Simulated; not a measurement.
# The substitutional impurity Tl_Al in Al2O3 (R-3c) at charge 0, part 2 of 2

Aim: the structure, spin and electronic states of Tl_Al in Al2O3 (R-3c) with charge 0. The model is a cell of 80 host atoms with 1 Al taken out and 1 Tl put in.

Plane-wave PAW DFT, PBEsol; relaxation and single points of a defect supercell.

So far: Set-up; Geometry, PBEsol.

## Step 3: Single point on the relaxed structure

Level of this step: plane-wave PAW DFT, PBEsol; single point of a neutral defect supercell on the structure relaxed with PBEsol; PAW set soft_1.

The relaxed structure is kept and the sampling changed to a 2×2×2 shifted mesh. This run also reports how far each state near the gap is spread.

The sampling is now a 2×2×2 shifted mesh.

Input file q0.point/input.yaml:

```yaml
crystal:
  checkpoint: "../q0.relax.run"
  host: checkpoint
basis:
  ecutwfc: 420
  xc_grid: 2
hamiltonian:
  xc: pbesol
  pseudopotentials: { kind: paw, paw: { folder: soft_1 }, xc_functional: pbe }
kpoints:
  mp_grid: { grid: [2, 2, 2], shift: [0.5, 0.5, 0.5] }
scf:
  occupations: { method: fermi_dirac, width: 0.01 }
  max_iter: 100
output:
  forces: true
  eigenvalues: true
  charged_corrections:
    epsilon: [3.29, 3.29, 3.26]
    static_epsilon: [9.66, 9.66, 11.75]
    defect_position: [0.426023, 0.426023, 0.426023]
  eigenstates: { localisation: true }
  populations: true
  band_densities: [{ bands: [v1, v1] }, { bands: [c1, c1] }]
  write_density: true
  write_potential: true
  volumetric_format: npy
  elf: true
checkpoint:
  read: "../q0.relax.run"
  write: "../q0.point.run"
  compress: false
  write_wavefunctions: false
  write_every: 100000
```

Started as:

```sh
$ dft run input.yaml --threads 4 --pin off --max-ram 7536MiB --backend cpu --events-out ev --progress --plain --runs-dir out
```

Numbers of over 12 decimals in the logs are rounded to 6 here.

What it wrote:

```text
[...]
crystal.checkpoint: the structure is that of <dir>, a `relax` run, at its step 6: its result, under pbesol at a charge of 0 e; 80 atoms read, 0 with a starting moment; crystal.structure_sha256 for this input is
[...]
Crystal: 80 atoms, lattice volume = 684.717 Å³
Basis set: ecut = 420 eV, 13355 PW (Γ), exchange–correlation on 144×144×144 points (8 copies of the dense FFT grid, shifted against one another)
Bands: 277, of which v1, the nominal top of the filled ones, is band 197 counted from 1 (196 counted from 0)
Symmetry: 1 space group operations
[...]
k-points: 4 of 8 (time reversal used)
[...]
SCF iter   6: F=-54596.188205 eV  HF=-54596.188205 eV  |F-HF|=1.84e-9  |Δ(HF+E_count)|=   7.75e-9  Δρ=2.01e-6  dr2=2.45e-8  ethr=2.54e-11  ⟨swp⟩=12.8  Hψ=8028  notcnv=0
SCF 1 converged in 6 iterations: F = -54596.188205 eV  dr2 = 2.45e-8
[...]
SCF converged after 6 iterations
Free energy (F): -54596.188205 eV
[...]
Internal energy: -54596.188205 eV  (E = F + TS)
E sigma→0 (E₀):  -54596.188205 eV
Fermi energy:    10.330199 eV
[...]
--- Forces (eV/Å), atoms counted from 1 ---
  atom   1  Al    -0.00061156     0.00018704     0.00787826
  atom   2  Tl     0.00007210    -0.00074680     0.00070901
  [... 15 atoms left out ...]
  atom  18  O      0.00085795    -0.00416359     0.00590074
  [... 1 atom left out ...]
  atom  20  O     -0.05639943    -0.05578903    -0.00549026
  [... 4 atoms left out ...]
  atom  25  O     -0.00384631    -0.00026998     0.00575193
  atom  26  O     -0.01887664     0.07591466    -0.00661290
  [... 6 atoms left out ...]
  atom  33  Al     0.01166236     0.01242749    -0.00321271
  [... 13 atoms left out ...]
  atom  47  O      0.00164175     0.00433856     0.00499141
  [... 1 atom left out ...]
  atom  49  O      0.07520651    -0.02137362    -0.00597292
  [... 3 atoms left out ...]
  atom  53  Al    -0.01726399     0.00476391    -0.00454495
  [... 27 atoms left out ...]
  max |Σ_I F_I| component: 1.87e-5 eV/Å
--- Band table (eV) ---
[...]
[... further k-points left out ...]
--- Löwdin populations: 80 sites ---
  site symbol       q [e]
     0     Al      1.7567
     1     Tl     11.9294
  [... 15 atoms left out ...]
    17      O      6.7615
  [... 1 atom left out ...]
    19      O      6.7252
  [... 4 atoms left out ...]
    24      O      6.7615
    25      O      6.7252
  [... 6 atoms left out ...]
    32     Al      1.7438
  [... 13 atoms left out ...]
    46      O      6.7614
  [... 1 atom left out ...]
    48      O      6.7253
  [... 3 atoms left out ...]
    52     Al      1.7438
  [... 27 atoms left out ...]
  spilling = 0.007691 (of n_electrons = 394.000000)
--- Band densities, each state counted as filled ---
  window                                       electrons  max residual (eV)  cut levels
  bands: [v1, v1]                               2.000000            5.6e-10           0
  bands: [c1, c1]                               2.000000             7.3e-5           0
```

It took 69 s on 4 threads of Arm Neoverse V1, shared host; peak memory 3.6 GiB.

Under PBEsol at a 2×2×2 shifted mesh the largest force component on this structure is 0.08 eV/Å.

From eigenstates.tsv, first k-point; energies on the run's zero. The participation number counts the atoms that a state is spread over, of 80; bands count from 0.

```csv
spin,band,energy (eV),occupation,participation,largest share on,share
both,191,7.630,2.00,30.9,O47,0.07
both,192,7.646,2.00,41.7,O76,0.04
both,193,7.757,2.00,42.4,O40,0.04
both,194,7.778,2.00,48.2,O18,0.03
both,195,8.098,2.00,15.9,O25,0.11
both,196,8.167,2.00,16.0,O47,0.11
both,197,12.492,0.00,6.6,Tl2,0.33
both,198,14.490,0.00,74.1,Tl2,0.04
both,199,15.666,0.00,67.7,Tl2,0.04
both,200,16.502,0.00,37.0,Tl2,0.11
both,201,16.692,0.00,38.8,Tl2,0.08
```

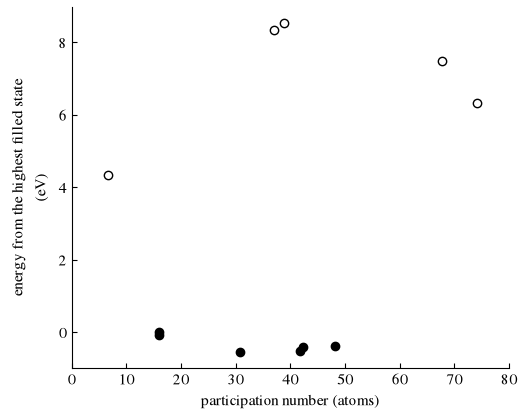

States next to the filling edge at the first k-point: energy against spread. Filled marks are occupied, open marks empty.

Under PBEsol at the first k-point of a 2×2×2 shifted mesh, the highest filled state is spread over 16 of 80 atoms, and the lowest empty one, 4.32 eV above it, is spread over 7 of 80 atoms.

Löwdin populations of the atoms near the centre, and their excess over far atoms of the same element, which can also hold differences between inequivalent host sites (the log counts sites from 0):

```csv
atom,distance from the centre (Å),electrons,excess
Tl2,0.29,11.929,-
O18,2.10,6.761,-0.013
O47,2.10,6.761,-0.013
O25,2.10,6.761,-0.013
O49,2.14,6.725,-0.049
O20,2.15,6.725,-0.049
O26,2.15,6.725,-0.049
Al1,2.62,1.757,0.014
```

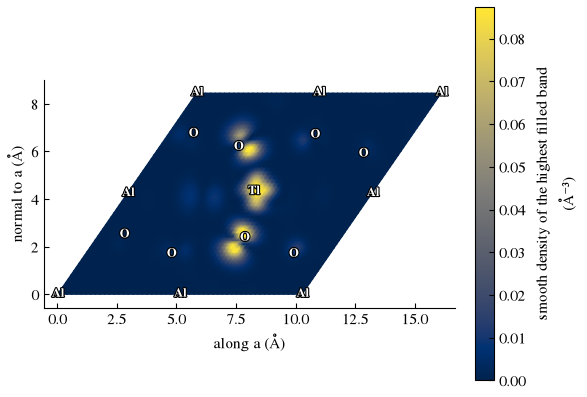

Smooth density of the highest filled band in the ac plane at fractional y = 0.426, through the centre, with atoms of Tl and O and Al within 0.45 Å of it.

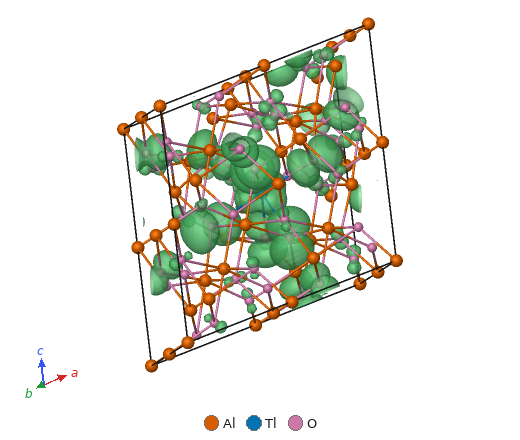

Surface of smooth density of the highest filled band = 0.013 Å⁻³, which holds about 70 % of the integral of its size. Bonds to atoms that aren't drawn are left out.

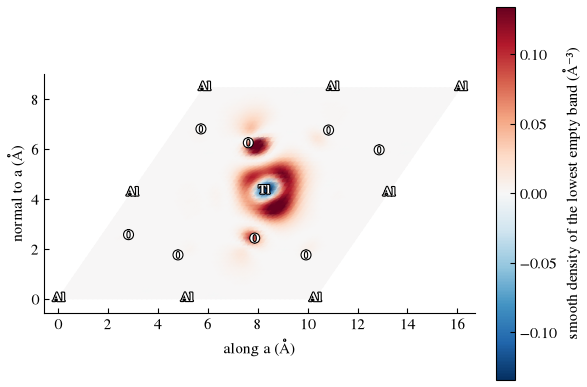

Smooth density of the lowest empty band in the ac plane at fractional y = 0.426, through the centre, with atoms of Tl and O and Al within 0.45 Å of it.

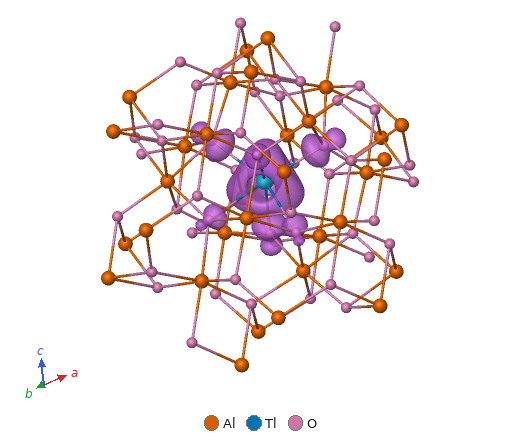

Surfaces of smooth density of the lowest empty band = ±0.075 Å⁻³, which hold about 50 % of the integral of its size. The two colours are the two signs. Atoms within 5.5 Å of the centre are drawn.

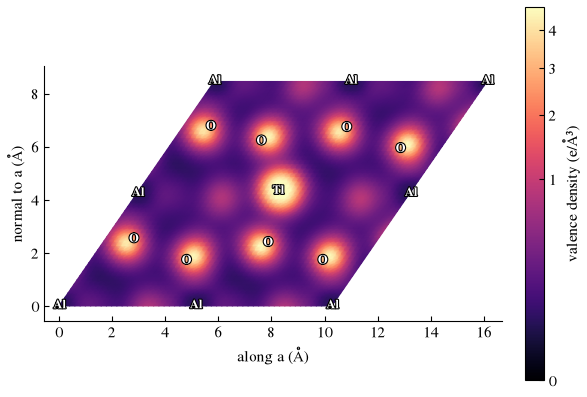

Valence density in the ac plane at fractional y = 0.426, through the centre, with atoms of Tl and O and Al within 0.45 Å of it. It is the smooth field of the valence electrons, not physical close to the nuclei. The colour scale is stretched toward low values.

From the caveats of place-levels on the PBEsol run of this state at a 2×2×2 shifted mesh, each cut to its opening words:

- charge 0: its alignment with the host at atomic sites is doubtful: the mean over the far sites moves by -0.0769 eV from their farther parts to their nearer, more than [...]
- charge 0: its displacements don't fall off away from the defect: farther atoms stand 0.015 Å off the host's places

## Step 4: Results

```
charge                                                                 : 0
total moment                                                           : none, the run has no spin polarisation
energy gained in the first finished relaxation of this state as set up : 7.44 eV, from the randomly displaced start
largest displacement from the ideal sites                              : 0.30 Å
neighbours of Tl2                                                      : O 2.05, O 2.05, O 2.05, O 2.30, O 2.30, O 2.30 Å
move of Tl2 off its site                                               : 0.29 Å
highest filled state at the first k-point                              : spread over 16 of 80 atoms
lowest empty state at the first k-point                                : 4.32 eV above it, spread over 7 of 80 atoms
```

**Reading.** At charge 0 the cell relaxes by 7.44 eV from its start (a figure that depends in part on that start) in its first finished relaxation; after the last one (PBEsol) atoms stand up to 0.30 Å from the ideal sites; at the first k-point the highest filled state is spread over 16 of 80 atoms and the lowest empty one lies 4.32 eV above it. place-levels (PBEsol) holds charge 0 at 0 μB (lowest) and 2 μB (3.88 eV over the lowest), and puts (+1/0) at 0.09 eV and (0/−1) at 4.64 eV above the valence top, with a gap of 6.04 eV. The energy fell by 7.441 eV from the randomly displaced start; against the sites as typed, O26 ends farthest off, by 0.30 Å, once the mean shift is taken out. Limits: PBEsol makes the gap too small and tends to spread out bound carriers; spin–orbit coupling, which can matter with heavy atoms, is left out.

[Logs are printed without paths, hosts, clocks, repeated set-up lines and the standing remarks that a program may print on its own settings, such as how far it seeks lower states.]

[Hosts, paths, dates, database ids (printed as entryN), source tags and the programs' standing remarks are cut or masked in the printed files.]

[A defect's name tells the site on which it was built; relaxed atoms can leave that site.]

[For some hosts the program warned that the k-mesh of the response run may be too coarse for force constants and the static dielectric constant; such warnings are not shown here.]
